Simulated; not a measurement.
**AlN (P6_3mc):Sb_N, thermodynamic levels from a 72-atom cell**

Wanted: the transition levels of a substitutional impurity in AlN (P6_3mc), from a cell of 72 host atoms with 1 N taken out and 1 Sb put in.

Main program and level: unnamed code; place-levels on r2SCAN runs: charge-transition levels and formation energies with image-charge correction and potential alignment at the atomic sites; PAW set soft_1.

### 1. The structure

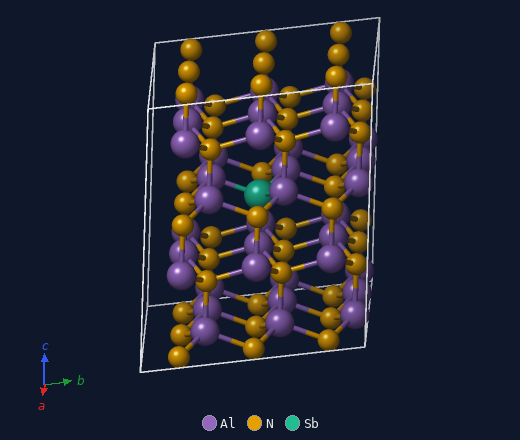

Start, viewed slightly off an axis; aluminium purple, nitrogen orange, antimony teal. Some periodic images of atoms are drawn too.

The cell holds 72 atoms: 36 Al, 35 N and 1 Sb. Cell: a = 9.320 Å, b = 9.320 Å, c = 9.956 Å, α = 90.0°, β = 90.0°, γ = 120.0°. It derives from AlN (space group P6_3mc). Nearest the centre at fractional (0.556, 0.444, 0.440): Sb35 at 0.00 Å, Al26 at 1.89 Å, Al58 at 1.89 Å, Al34 at 1.89 Å, Al33 at 1.90 Å, N28 at 3.07 Å, N32 at 3.07 Å, N60 at 3.07 Å.

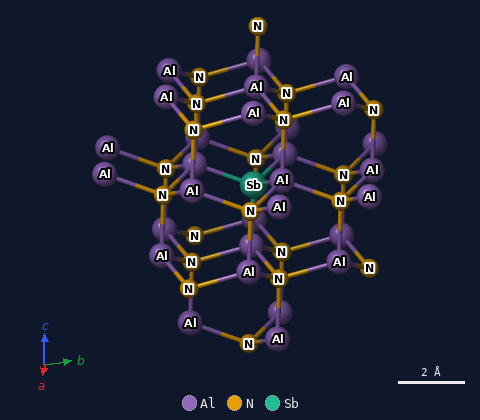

The atoms within 5 Å of the centre.

Structure file:

```xyz
72
Lattice="9.3196 0.0000 0.0000 -4.6598 8.0710 0.0000 0.0000 0.0000 9.9565" Properties=species:S:1:pos:R:3 pbc="T T T"
Al    1.5533    0.8968    2.4852
Al    0.0000    1.7936    4.9743
N     1.5533    0.8968    4.3848
N     0.0000    1.7936    1.8957
Al    1.5533    0.8968    7.4634
Al    0.0000    1.7936    9.9525
N     1.5533    0.8968    9.3631
N     0.0000    1.7936    6.8739
Al    0.0000    3.5871    2.4852
Al   -1.5533    4.4839    4.9743
N     0.0000    3.5871    4.3848
N    -1.5533    4.4839    1.8957
Al    0.0000    3.5871    7.4634
Al   -1.5533    4.4839    9.9525
N     0.0000    3.5871    9.3631
N    -1.5533    4.4839    6.8739
Al   -1.5533    6.2774    2.4852
Al   -3.1065    7.1742    4.9743
N    -1.5533    6.2774    4.3848
N    -3.1065    7.1742    1.8957
Al   -1.5533    6.2774    7.4634
Al   -3.1065    7.1742    9.9525
N    -1.5533    6.2774    9.3631
N    -3.1065    7.1742    6.8739
Al    4.6598    0.8968    2.4852
Al    3.1065    1.7936    4.9743
N     4.6598    0.8968    4.3848
N     3.1065    1.7936    1.8957
Al    4.6598    0.8968    7.4634
Al    3.1065    1.7936    9.9525
N     4.6598    0.8968    9.3631
N     3.1065    1.7936    6.8739
Al    3.1065    3.5871    2.4852
Al    1.5533    4.4839    4.9743
Sb    3.1065    3.5871    4.3848
N     1.5533    4.4839    1.8957
Al    3.1065    3.5871    7.4634
Al    1.5533    4.4839    9.9525
N     3.1065    3.5871    9.3631
N     1.5533    4.4839    6.8739
Al    1.5533    6.2774    2.4852
Al    0.0000    7.1742    4.9743
N     1.5533    6.2774    4.3848
N     0.0000    7.1742    1.8957
Al    1.5533    6.2774    7.4634
Al    0.0000    7.1742    9.9525
N     1.5533    6.2774    9.3631
N     0.0000    7.1742    6.8739
Al    7.7663    0.8968    2.4852
Al    6.2130    1.7936    4.9743
N     7.7663    0.8968    4.3848
N     6.2130    1.7936    1.8957
Al    7.7663    0.8968    7.4634
Al    6.2130    1.7936    9.9525
N     7.7663    0.8968    9.3631
N     6.2130    1.7936    6.8739
Al    6.2130    3.5871    2.4852
Al    4.6598    4.4839    4.9743
N     6.2130    3.5871    4.3848
N     4.6598    4.4839    1.8957
Al    6.2130    3.5871    7.4634
Al    4.6598    4.4839    9.9525
N     6.2130    3.5871    9.3631
N     4.6598    4.4839    6.8739
Al    4.6598    6.2774    2.4852
Al    3.1065    7.1742    4.9743
N     4.6598    6.2774    4.3848
N     3.1065    7.1742    1.8957
Al    4.6598    6.2774    7.4634
Al    3.1065    7.1742    9.9525
N     4.6598    6.2774    9.3631
N     3.1065    7.1742    6.8739
```

The host's dielectric constants go in as inputs: (4.49, 4.49, 4.72) for the electrons alone, (8.15, 8.15, 9.65) with the ions, computed on the host (DFPT, PBEsol, on the r2SCAN cell), and a cell off the functional's own equilibrium shifts the ionic part.

The cell's shortest repeat is 9.3 Å.

### 2. Charge states

A transition level is the Fermi level at which two charge states cost the same, so each charge needs its own total energy, at its own relaxed structure.

Random displacements of about 0.05 Å break the site symmetry at the start, so that the relaxation can reach a distorted minimum if there is one. Forces are taken at one point at (¼, ¼, ¼). The cell holds 1 electron more than the neutral one, with a uniform background that keeps it neutral on the whole. The electron count is odd, so at least one spin is unpaired; this run locks the moment at 1 μB.

The sampling was tested on the host first: at the k-points planned (1x1x1 shifted 0.25 0.25 0.25) its energy lies -0.014 eV an atom from the dense-mesh value, under the bound of 0.02 eV set for this test; that bounds the host's error, not the defect's.

One of the inputs; charge, spin and start change from state to state.

qm1_M1.relax/input.yaml

```yaml
crystal:
  lattice:
    - [3.10652185, 3.0e-08, 0.0]
    - [-1.55326095, 2.69032682, 0.0]
    - [0.0, 0.0, 4.97823886]
  atoms:
    - { symbol: Al, position: [0.66666667, 0.33333333, 0.49920333] }
    - { symbol: Al, position: [0.33333333, 0.66666667, 0.99920333] }
    - { symbol: "N", position: [0.66666667, 0.33333333, 0.88079667] }
    - { symbol: "N", position: [0.33333333, 0.66666667, 0.38079667] }
  supercell: [3, 3, 2]
  defects: [{ substitution: { at: 34, symbol: Sb } }]
total_charge: -1
basis:
  ecutwfc: 500
  xc_grid: 2
hamiltonian:
  xc: r2scan
  pseudopotentials: { kind: paw, paw: { folder: soft_1 } }
kpoints:
  mp_grid: { grid: [1, 1, 1], shift: [0.25, 0.25, 0.25] }
magnetization:
  spin_polarized: true
  initial_magnetization: 1
  spin_locking: { lock_magnetization: hard }
scf:
  occupations: { method: fixed }
  max_iter: 60
output:
  forces: true
  charged_corrections: { epsilon: [4.49, 4.49, 4.72], static_epsilon: [8.15, 8.15, 9.65] }
relax:
  f_tol: 0.02
  max_steps: 80
  random_displacement: { amplitude: 0.05, seed: 8185 }
checkpoint:
  write: "../qm1_M1.relax.run"
  compress: false
  write_wavefunctions: true
  write_every: 100000
```

Started as:

```console
> dft run input.yaml --threads 4 --pin off --max-ram 7536MiB --backend cpu --events-out ev --progress --plain --runs-dir out
```

The relaxed structure is kept and the sampling changed to a 2×2×2 shifted mesh.

The run of this state that the levels use, under r2SCAN:

qm1_M1.point/input.yaml

```yaml
crystal:
  checkpoint: "../qm1_M1.relax.run"
  host: checkpoint
total_charge: -1
basis:
  ecutwfc: 500
  xc_grid: 2
hamiltonian:
  xc: r2scan
  pseudopotentials: { kind: paw, paw: { folder: soft_1 } }
kpoints:
  mp_grid: { grid: [2, 2, 2], shift: [0.5, 0.5, 0.5] }
magnetization:
  spin_polarized: true
  initial_magnetization: 1
  spin_locking: { lock_magnetization: hard }
scf:
  occupations: { method: fermi_dirac, width: 0.01 }
  max_iter: 60
output:
  forces: true
  eigenvalues: true
  charged_corrections:
    epsilon: [4.49, 4.49, 4.72]
    static_epsilon: [8.15, 8.15, 9.65]
    defect_position: [0.555556, 0.444444, 0.440398]
  eigenstates: { localisation: true }
  populations: true
  efg: {}
  band_densities: [{ bands: [v1, v1] }, { bands: [c1, c1] }]
  write_density: true
  write_potential: true
  volumetric_format: npy
checkpoint:
  read: "../qm1_M1.relax.run"
  write: "../qm1_M1.point.run"
  compress: false
  write_wavefunctions: false
  write_every: 100000
```

Relaxations under r2SCAN at one point at (¼, ¼, ¼); times on 4 threads of Arm Neoverse V2, shared host:

```
charge  moment (μB)  occupations    outcome  steps  largest displacement against the far atoms (Å)     time
    −1            1        fixed  converged      8                                            0.57    4 min
     0            0        fixed  converged      8                                            0.66     99 s
    +1            1        fixed  converged     10                                            0.78  5.5 min
```

Single points under r2SCAN at a 2×2×2 shifted mesh; times on 4 threads of Arm Neoverse V2, shared host:

```
charge  moment (μB)  occupations    outcome     time
    −1            1  fermi-dirac  converged  2.8 min
     0            0  fermi-dirac  converged     78 s
    +1            1  fermi-dirac  converged  3.8 min
```

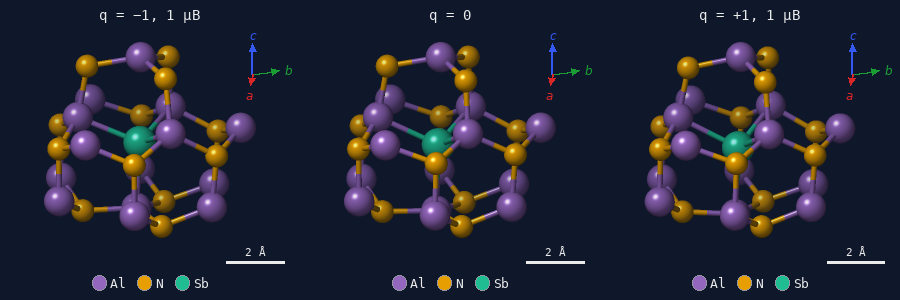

The structures near the centre after relaxation with r2SCAN, by charge.

Distances (Å) from Sb35 to the nearest atoms after relaxation with r2SCAN:

```
charge  moment (μB)       1.       2.       3.       4.       5.      6.
    −1            1  Al 2.34  Al 2.35  Al 2.39  Al 2.40  Al 3.07  N 3.11
     0            0  Al 2.33  Al 2.33  Al 2.33  Al 2.40   N 3.13  N 3.13
    +1            1  Al 2.38  Al 2.38  Al 2.40  Al 2.43   N 2.99  N 3.09
```

### 3. Levels against the band edges, r2SCAN

A charged cell interacts with its images and the background, and its potential has another zero than the host's. place-levels removes the first by a point-charge model, screened by the static dielectric constant since the ions have relaxed around the charge, and the second by comparing potentials at atoms far from the defect.

The host is a run of the defect-free crystal in the same cutoffs, grids and k-points, so that basis and sampling errors cancel in part in the differences. The host is run in a cell of 8 atoms on a matching mesh. Its band edges are searched through the zone by a band path, so the gap is smaller than, or equal to, that on the mesh. Chemical potentials are energies per atom of N (N2 molecule) and Sb (A7 rhombohedral), run with the same functional and cutoff.

levels.point.yaml

```yaml
host:
  run: host.point.run
states: [qm1_M1.point.run, q0.point.run, qp1_M1.point.run]
geometry_from:
  qm1_M1.point.run: qm1_M1.relax.run
  q0.point.run: q0.relax.run
  qp1_M1.point.run: qp1_M1.relax.run
  host.point.run: host.relax.run
chemical_potentials:
  "N":
    energy: -384.814403
    dataset: "<sha256 of the dataset>"
  Sb:
    energy: -6499.197686
    dataset: <sha256 of the dataset>
epsilon: [4.49, 4.49, 4.72]
static_epsilon: [8.15, 8.15, 9.65]
vertical:
  - { from: qm1_M1.point.run, to: qm1_M1.point_neutral.run }
  - { from: qp1_M1.point.run, to: qp1_M1.point_neutral.run }
```

Started as:

```console
> dft place-levels levels.point.yaml -- --threads 4 --pin off --max-ram 7536MiB
```

Numbers of over 12 decimals in the logs are rounded to 6 here.

Log:

```text
[... repeated set-up lines and file paths are left out, and long positions are rounded to six places ...]
(+1/0) 1.493 eV above the valence edge, 3.385 eV under the conduction edge
(0/-1) 4.705 eV above the valence edge, 0.173 eV under the conduction edge
formation energy of charge +1: +8.599 eV with the Fermi level at the valence edge
formation energy of charge 0: +10.092 eV with the Fermi level at the valence edge
formation energy of charge -1: +14.796 eV with the Fermi level at the valence edge
vertical -1 to 0: no energy, since no alignment is typed
  the change from vertical[0].from (qm1_M1.point.run) to vertical[0].to (qm1_M1.point_neutral.run): by its potential at epsilon [4.49, 4.49, 4.72] it stands at 0.991 0.669 0.526, with an rms radius of about 1.6 Å (1.0 1.0 0.8 Å across the planes of the cell's [...]
vertical +1 to 0: no energy, since no alignment is typed
  the change from vertical[1].from (qp1_M1.point.run) to vertical[1].to (qp1_M1.point_neutral.run): by its potential at epsilon [4.49, 4.49, 4.72] it stands at 0.536 0.463 0.434, with an rms radius of about 1.2 Å (0.8 0.8 0.5 Å across the planes of the cell's [...]
  edges by r2scan, gap 4.878 eV; the host is sampled to repeats of 18.64 Å
  the defect's cells are sampled to repeats of 18.64 Å, like sampling
  charge +1: -39538.2144 eV with its correction of +0.623 eV, at epsilon [8.15, 8.15, 9.65], aligned at sites: +0.3600 eV, mean over 33 atomic sites at or beyond 4.66 Å from the host's site at [0.5554, 0.4446, 0.4403] by the defect at [0.5556, 0.4444, [...]
  charge 0: +0.000 eV for its dipole among its images, +0.051 omitted
  charge -1: -39518.1809 eV with its correction of -0.207 eV, at epsilon [8.15, 8.15, 9.65], aligned at sites: +0.4701 eV, mean over 33 atomic sites at or beyond 4.66 Å from the host's site at [0.5554, 0.4446, 0.4403] by the defect at [0.5556, 0.4444, [...]
  of states[2] (qp1_M1.point.run): the far atoms show a dipole or second moment of the defect's charge, for which the correction takes or leaves out 0.094 eV: further moments aren't read, and the relaxed atoms' own pattern can pass for one, so compare a [...]
  of states[1] (q0.point.run): the far atoms show a dipole or second moment of the defect's charge, for which the correction takes or leaves out 0.051 eV: further moments aren't read, and the relaxed atoms' own pattern can pass for one, so compare a larger [...]
  of states[0] (qm1_M1.point.run): its alignment with the host at atomic sites is doubtful: the mean over the far sites moves by +0.0826 eV from their farther parts to their nearer, more than 0.05 eV. [...]
  of vertical[0].from (qm1_M1.point.run): its displacements don't fall off away from the defect: farther atoms stand 0.038 Å off the host's places. [...]
  of vertical[0].to (qm1_M1.point_neutral.run): its displacements don't fall off away from the defect: farther atoms stand 0.038 Å off the host's places. [...]
  of vertical[1].from (qp1_M1.point.run): its displacements don't fall off away from the defect: farther atoms stand 0.043 Å off the host's places. [...]
  of vertical[1].to (qp1_M1.point_neutral.run): its displacements don't fall off away from the defect: farther atoms stand 0.043 Å off the host's places. [...]
```

It took 0.32 s on 4 threads of Arm Neoverse V2, shared host.

Levels between the charges placed, in eV above the valence top:

```
        gap (eV)  (+1/0)  (0/−1)
r2SCAN      4.88    1.49    4.70
```

Corrections by state:

```
charge  moment (μB)  image terms and alignment (eV)  band filling (eV)                               ε used  over the lowest of its charge, as the program ranks them, band filling apart (eV)
    +1          1.0                           0.623                  -  principal values (8.15, 8.15, 9.65)                                                                              0.000
     0          0.0                           0.000                  -                                    -                                                                              0.000
    −1          1.0                          -0.207                  -  principal values (8.15, 8.15, 9.65)                                                                              0.000
```

The charged structures listed were also run neutral, and place-levels reads from each pair, by the potential or the spins, how wide the charge is by which they differ; that can be the carrier of either run.

```
charge  rms radius (Å)  spread where it is widest against the cell (Å)  wide from (Å)  reading
    +1             1.2                                            0.77           1.40   narrow
    −1             1.6                                            1.03           1.40   narrow
```

The neutral runs of these pairs need not share the spin of the lowest neutral state, and very wide values only mean spread over the cell.

From the program's caveats on the states, each cut to its opening words:

- charge +1 (1 μB): the far atoms show a dipole or second moment of the defect's charge, for which the correction takes or leaves out 0.094 eV: further moments aren't read, and [...]
- charge +1 (1 μB): its displacements don't fall off away from the defect: farther atoms stand 0.043 Å off the host's places
- charge +1 (1 μB), −1 (1 μB): flagged: stability check not made
- charge 0: the far atoms show a dipole or second moment of the defect's charge, for which the correction takes or leaves out 0.051 eV: further moments aren't read, and [...]
- charge 0: its displacements don't fall off away from the defect: farther atoms stand 0.042 Å off the host's places
- charge −1 (1 μB): its alignment with the host at atomic sites is doubtful: the mean over the far sites moves by +0.0826 eV from their farther parts to their nearer, more than [...]
- charge −1 (1 μB): its sublattices stand up to 0.0118 Å off the host's, which by the two runs' forces adds about +0.01 eV to its energy against the host's, and moves the band [...]
- charge −1 (1 μB): its displacements don't fall off away from the defect: farther atoms stand 0.038 Å off the host's places

The host's formation energy from the elements is -1.627 eV per atom; it sets how far the chemical potentials can move.

Limit set by the element alone; other compounds of these elements are not counted. Chemical potentials from the elements' reference states: Al 0.00 eV, N -3.25 eV, Sb 0.00 eV. Formation energies (Al-rich), with the Fermi level at the valence top and at the conduction bottom (gap 4.88 eV):

```
charge  at valence top (eV)  at conduction bottom (eV)  correction included (eV)
    +1                 5.35                      10.22                      0.62
     0                 6.84                       6.84                      0.00
    −1                11.54                       6.66                     -0.21
```

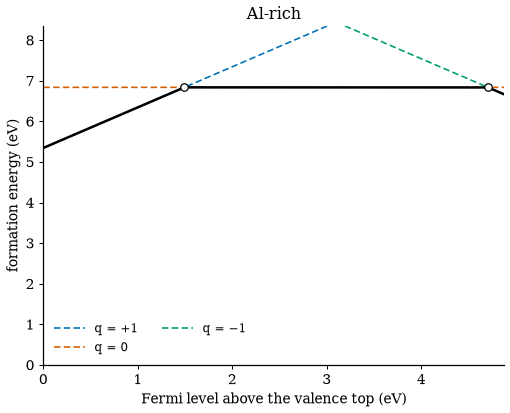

Formation energy against Fermi level; the thick line follows the lowest charge state and circles mark the transition levels.

Limit set by the element alone; other compounds of these elements are not counted. Chemical potentials from the elements' reference states: N 0.00 eV, Al -3.25 eV, Sb 0.00 eV. Formation energies (N-rich), with the Fermi level at the valence top and at the conduction bottom (gap 4.88 eV):

```
charge  at valence top (eV)  at conduction bottom (eV)  correction included (eV)
    +1                 8.60                      13.48                      0.62
     0                10.09                      10.09                      0.00
    −1                14.80                       9.92                     -0.21
```

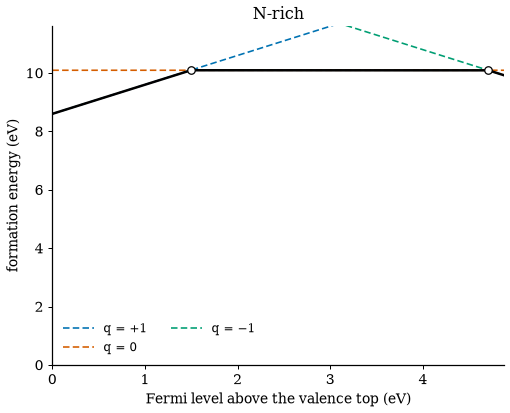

Formation energy against Fermi level; the thick line follows the lowest charge state and circles mark the transition levels.

The charge transition levels (eV, zero at the valence-band top of the host):

```
      conduction bottom  valence top
Sb_N               4.88         0.00
```

```
       level  energy (eV)
Sb_N  (+1/0)         1.49
Sb_N  (0/−1)         4.70
```

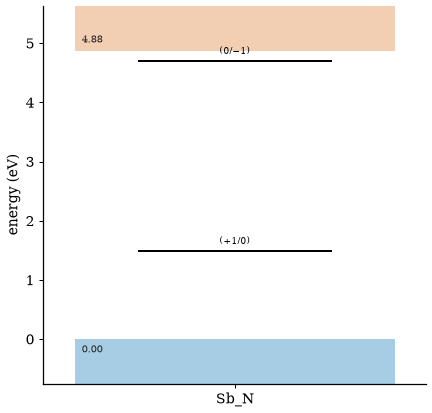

Charge transition levels. Shaded: valence and conduction bands.

### 4. The same at the relaxations' own k-points

The relaxations' own energies give the levels at their sampling, for comparison.

levels.relax_mesh.yaml

```yaml
host:
  run: host.relax.run
states: [qm1_M1.relax.run, q0.relax.run, qp1_M1.relax.run]
chemical_potentials:
  "N":
    energy: -384.814403
    dataset: "<sha256 of the dataset>"
  Sb:
    energy: -6499.197686
    dataset: <sha256 of the dataset>
```

Started as:

```console
> dft place-levels levels.relax_mesh.yaml -- --threads 4 --pin off --max-ram 7536MiB
```

Log:

```text
(+1/0) 1.517 eV above the valence edge, 3.369 eV under the conduction edge
(0/-1) 4.746 eV above the valence edge, 0.140 eV under the conduction edge
formation energy of charge +1: +8.481 eV with the Fermi level at the valence edge
formation energy of charge 0: +9.998 eV with the Fermi level at the valence edge
formation energy of charge -1: +14.744 eV with the Fermi level at the valence edge
  edges by r2scan, gap 4.886 eV; the host is sampled to repeats of 13.64 Å
[... the lines on each state left out ...]
```

Run time: 0.11 s. Hardware: 4 threads.

Levels between neighbouring charges, in eV above the valence top:

```
                        gap (eV)  (+1/0)  (0/−1)
one point at (¼, ¼, ¼)      4.89    1.52    4.75
  a 2×2×2 shifted mesh      4.88    1.49    4.70
```

Going from one point at (¼, ¼, ¼) to a 2×2×2 shifted mesh moves the levels that carry no band-filling term by up to 0.04 eV and formation energies against the elements by up to 0.12 eV.

### 5. Results

- gap of the host: 4.88 eV (r2SCAN)
- level (plus 1/0): 1.49 eV above the valence top
- level (0/minus 1): 4.70 eV above the valence top
- lowest of the charges placed, just above the valence top (0.02 eV): +1
- lowest of the charges placed, just below the conduction bottom (0.02 eV): −1
- lowest formation energy at mid-gap of the charges run, Al-rich: 6.84 eV
- lowest formation energy at mid-gap of the charges run, N-rich: 10.09 eV

Of the charges placed (−1, 0 and +1), the lowest changes at 1.49 eV (+1/0) and 4.70 eV (0/−1) above the valence top, in a gap of 4.88 eV. (0/−1) lies nearer to a band edge than the share of the finite-size correction in it (0.21 eV), and that correction holds for a localised charge alone. Charges above +1 and below −1 were not placed, so these runs say nothing of levels that involve them. States placed: +1 at 1 μB; 0 at 0 μB; −1 at 1 μB. Other spin states or structures, where not listed, weren't placed. Sb is taken at its element; compounds, which aren't counted here, bound the chemical potentials and would shift these formation energies. Going from one point at (¼, ¼, ¼) to a 2×2×2 shifted mesh moves the levels that carry no band-filling term by up to 0.04 eV and formation energies against the elements by up to 0.12 eV. The program doubts the alignment of potentials for at least one state, a sign that the cell is small. Limits: r2SCAN makes the gap too small and tends to spread out bound carriers; where a gas molecule sets a chemical potential or the host's formation energy, its binding is uncorrected; spin–orbit coupling, which can matter with heavy atoms, is left out; force components of up to 0.12 eV/Å remain in a run at the final settings.

[Logs are printed without paths, hosts, clocks, repeated set-up lines and the standing remarks that a program may print on its own settings, such as how far it seeks lower states.]

[Hosts, paths, dates, database ids (printed as entryN), source tags and the programs' standing remarks are cut or masked in the printed files.]

[Where a table of states has a column of steps, it counts the stored structures, which are thinned; the runs took as many ionic steps or more.]

[A defect's name tells the site on which it was built; relaxed atoms can leave that site.]

[For some hosts the program warned that the k-mesh of the response run may be too coarse for force constants and the static dielectric constant; such warnings are not shown here.]
